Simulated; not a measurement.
Single-point calculation of Ti3HN3 (part 1 of 2)

System: Ti3HN3 (slab, 7 atoms in the cell).
Method: DFT PBE, scalar-relativistic, plane waves, PAW, PAW set soft_1, spin-polarised.

The structure derives from an entry of the Crystallography Open Database. Figures and captions count atoms from 1; the log counts them from 0 in places.

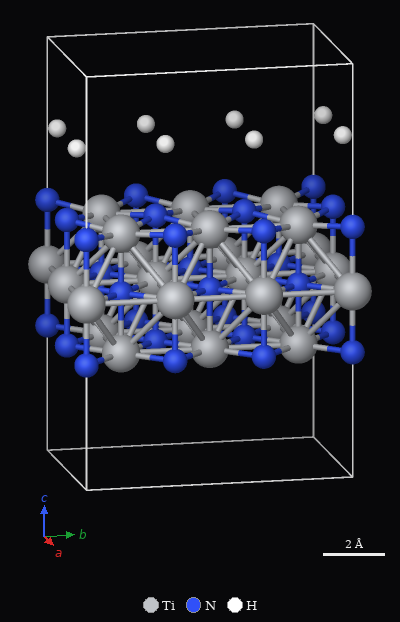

Figure 1. The input geometry (ball-and-stick view of the 2 × 3 repeat of the cell, with the vacuum cut short, seen slightly off an axis). An atom can appear more than once, as a periodic image.

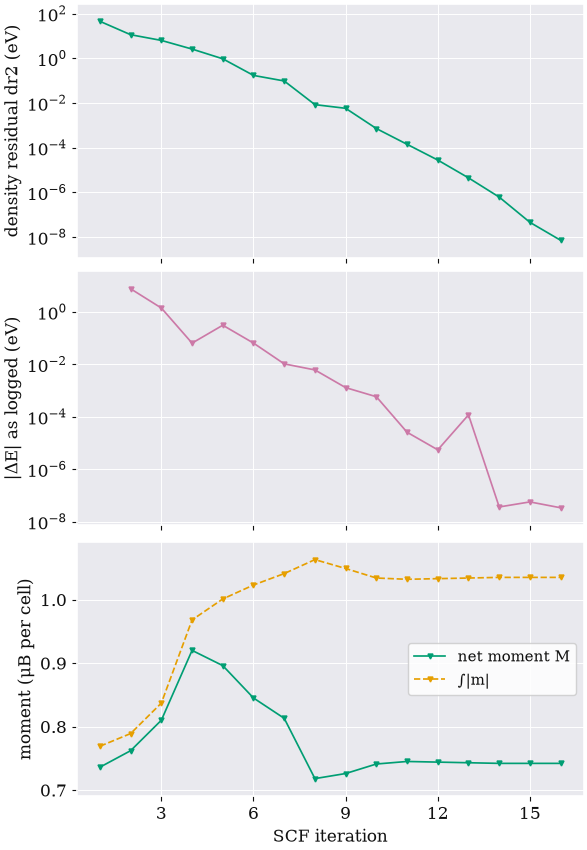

Figure 2. Convergence of the self-consistent field: density residual dr2, size of the energy change and magnetic moment against the SCF iteration. The residual falls at every step. The net moment starts and ends at 0.7 μB per cell.

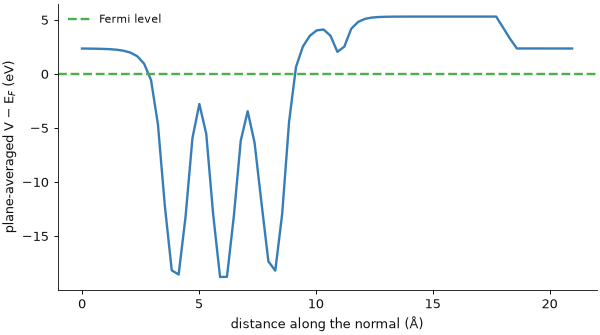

Figure 3. Plane average of the electrostatic potential energy of an electron across the cell, from the Fermi level. The vacuum level lies 5.31 eV above the Fermi level on the upper side and 2.36 eV on the lower.

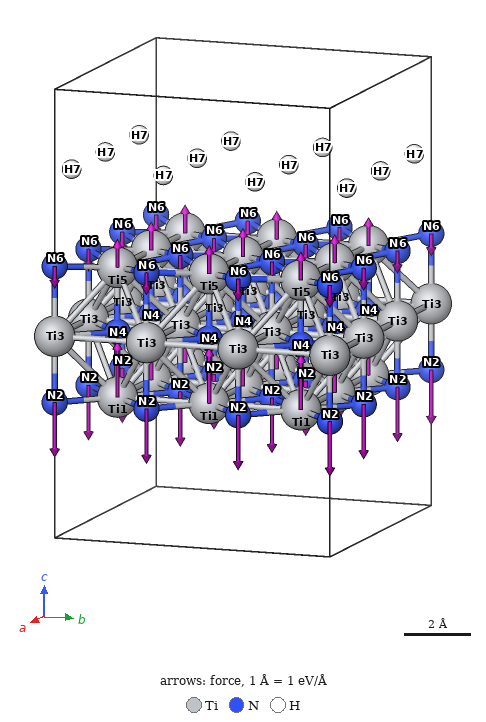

Figure 4. Forces on the atoms as pink arrows (ball-and-stick view of the 3 × 3 repeat of the cell, with the vacuum cut short, seen slightly off an axis; atoms are numbered from 1 in the order of the input); the smallest are left out. The largest act on Ti1 (1.76 eV/Å); N2 (1.73 eV/Å); Ti5 (0.90 eV/Å); N6 (0.71 eV/Å). The geometry is not a stationary point of this energy.

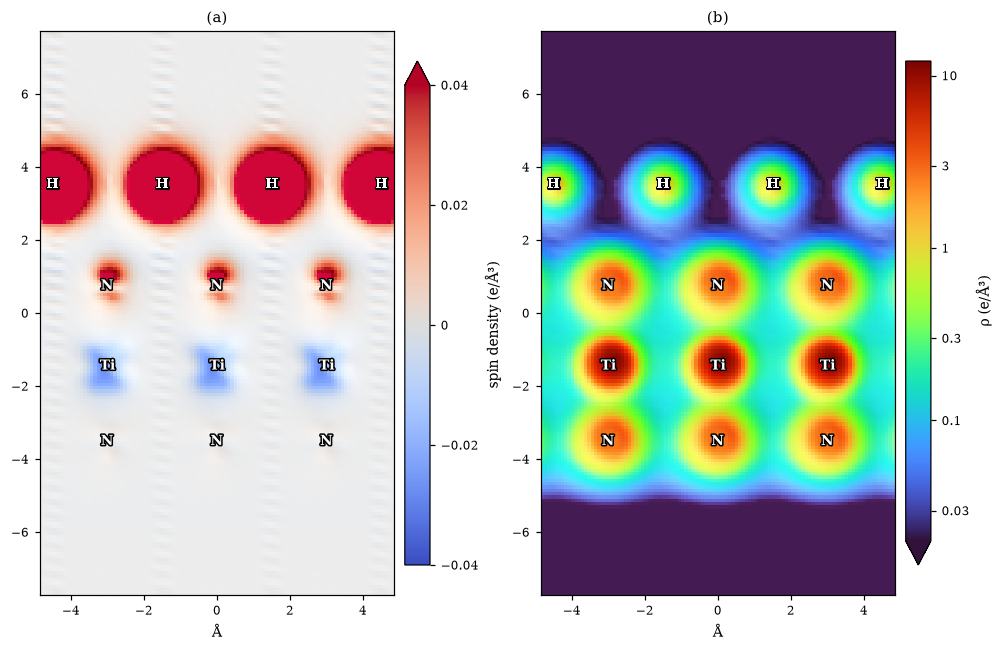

Figure 5. (a) spin density (up minus down); (b) valence charge density (pseudo) on the (010) plane of the calculation cell, a cut from vacuum to vacuum. Atoms in the plane: N, Ti and H. H–H (3.00 Å): ρ at the midpoint is about 0.02 e/Å³. N–H (3.15 Å): ρ at the midpoint is about 0.05 e/Å³, with its minimum of 0.04 e/Å³ about 1.8 Å from N. Ti–N (2.07 Å): the density is about 0.58 e/Å³ at the midpoint. Ti–N (2.19 Å): ρ at the midpoint is about 0.46 e/Å³. The density dies away to nearly zero in the vacuum. The spin density sits on H: +0.8 μB in one cell of 7 atoms: a single local moment. The cell of the calculation (7 atoms) carries 0.7 μB net. The fields are those of the smooth PAW valence density.

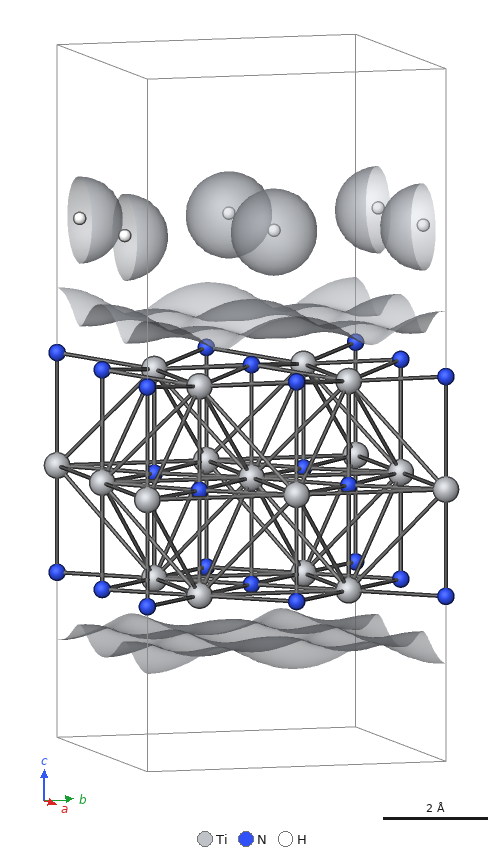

Figure 6. Isosurface of the valence charge density (pseudo) at 0.1 e/Å³ (grey), seen slightly off an axis. Sticks mark near contacts. At this value the density is joined into sheets; it holds about 100 % of the electrons treated as valence (semicore included). It is pinched off along the H–H (3.00 Å) and N–H (3.15 Å) contacts. On the grid the lowest density along these lines, outside the cores, is 0.65 e/Å³ (Ti–N, 2.02 Å), 0.21 e/Å³ (Ti–Ti, 2.91 Å), 0.02 e/Å³ (H–H, 3.00 Å) and 0.04 e/Å³ (N–H, 3.15 Å).

The input that produced these results follows, with the program's output.

Input file
```yaml
crystal:
  lattice:
    - [3.0028555067, 0.0, 0.0]
    - [0.0, 3.0028555067, 0.0]
    - [0.0, 0.0, 21.2584945]
  atoms:
    - { symbol: Ti, position: [0.5, 0.5, 0.1881600788] }
    - { symbol: "N", position: [0.0, 0.0, 0.1881600788] }
    - { symbol: Ti, position: [0.0, 0.0, 0.2855700768] }
    - { symbol: "N", position: [0.5, 0.5, 0.2840070063] }
    - { symbol: Ti, position: [0.5, 0.5, 0.3789118937] }
    - { symbol: "N", position: [0.0, 0.0, 0.3884797439] }
    - { symbol: H, position: [0.5, 0.0, 0.5187805985], spin: 1.0 }
basis:
  ecutwfc: 420
kpoints:
  mp_grid: { grid: [9, 9, 1] }
hamiltonian:
  xc: pbe
  pseudopotentials: { kind: paw, paw: { folder: soft_1 } }
scf:
  occupations: { method: gaussian, width: 0.1 }
output:
  forces: true
  eigenvalues: true
  populations: true
  write_density: true
  write_potential: true
  elf: true
  volumetric_format: npy
magnetization:
  spin_polarized: true
efield:
  axis: 3
  dipole_correction: true
  ramp_width: 0.04
```

Launched with:
```bash
dft run input.yaml --threads 1 --pin off --max-ram 3072MiB --backend cpu --events-out ev --progress --plain --runs-dir out
```

What the program printed
```
Engine: dft, aarch64-unknown-linux-gnu
Pseudopotentials: kind: paw
Pseudopotential: Ti, paw, valence charge 12, recommended cutoff 420 eV (normal), [file]
Pseudopotential: N, paw, valence charge 5, recommended cutoff 420 eV (normal), [file]
Pseudopotential: H, paw, valence charge 1, recommended cutoff 420 eV (normal), [file]
Functional definition: PBE
  parameter kappa = 0.804
  parameter beta = 0.06672455060314922
  exchange = pbe_x(kappa = kappa, mu = beta*pi^2/3)
  correlation = pbe_c(beta = beta)
Crystal: 7 atoms, lattice volume = 191.691 Å³
Basis set: ecut = 420 eV, 3655 PW (Γ), exchange–correlation on 48×48×288 points (8 copies of the dense FFT grid, shifted against one another)
Bands: 34, of which v1, the nominal top of the filled ones, is band 26 counted from 1 (25 counted from 0)
Symmetry: 4 space group operations
k-points: 25 of 81
Non-local potential: Ti, projectors of the file, l = 0: 3, l = 1: 2, l = 2: 3, l = 3: 1
Non-local potential: N, projectors of the file, l = 0: 2, l = 1: 2, l = 2: 1
Non-local potential: H, projectors of the file, l = 0: 2, l = 1: 1
PAW form: soft (Blöchl's): semilocal exchange-correlation on the pseudo side does not see the compensation charge
PAW one-centre angular grid: Ti, 590 points (default); XC on 64 Gauss nodes
PAW one-centre angular grid: N, 110 points (default); XC on 64 Gauss nodes
PAW one-centre angular grid: H, 110 points (default); XC on 64 Gauss nodes
Starting moments: Σ|m| = 1 μB on 1 of 7 sites
Initial wavefunctions: pseudopotential atomic-orbital guess
Functional: x = pbe(κ = 0.804, μ = 0.2195149727645171), c = pbe(β = 0.06672455060314922)
```

Timing: the PBE single point behind this (7 atoms in its input) took 73 s of wall time on one thread of Arm Neoverse V2, with a peak memory of 0.53 GiB. The host was shared, and the program was a development build.
